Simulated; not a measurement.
# Phonons of AlAs

AlAs in the cubic space group F4̄3m, with a = 5.629 Å. Frequencies computed with LDA from displaced atoms in supercells that cover a 6 × 6 × 6 mesh of wavevectors, at the computed lattice constants. The density of states beside it is slightly smoothed.

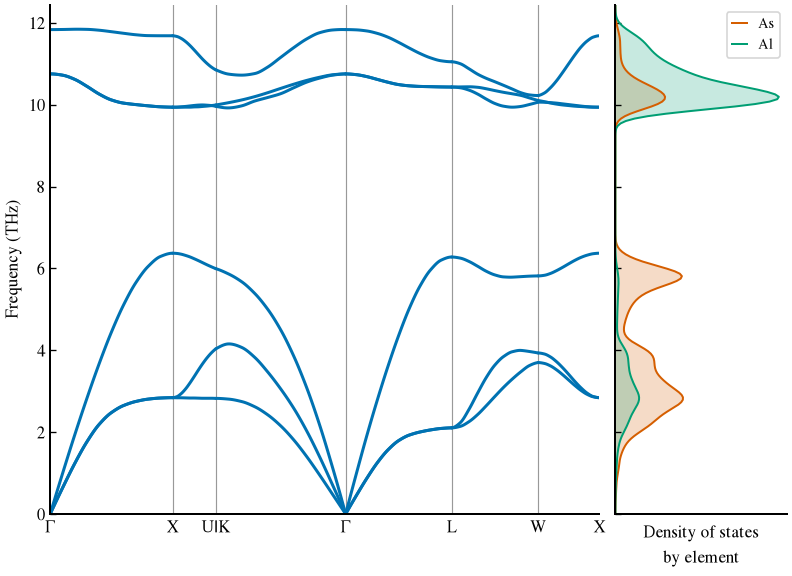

With two atoms in the primitive cell there are six branches, three of them acoustic. The top of the dispersion is 11.84 THz, reached at Γ. Between 6.37 and 9.92 THz there are no modes; this gap parts the acoustic from the optical branches. As has most of the kinetic energy under the gap (about 80 %), Al over it (about 80 %). The density of states peaks near 10.19 THz; half of all modes lie below 6.36 THz. The LO–TO splitting is included. It puts the highest mode at Γ, approached from X, at 11.83 THz; without it all modes there would lie at 10.75 THz or below.

Cost of the run (finite-displacement phonons and thermal conductivity, LDA, AlAs, 2 atoms in the unit cell, k-mesh 6×6×6, cutoff 420 eV, q-mesh 6×6×6, third-order supercell 3×3×3, dense mesh 19×19×19): 63 min of wall time on 4 threads of Arm Neoverse V2, shared host.
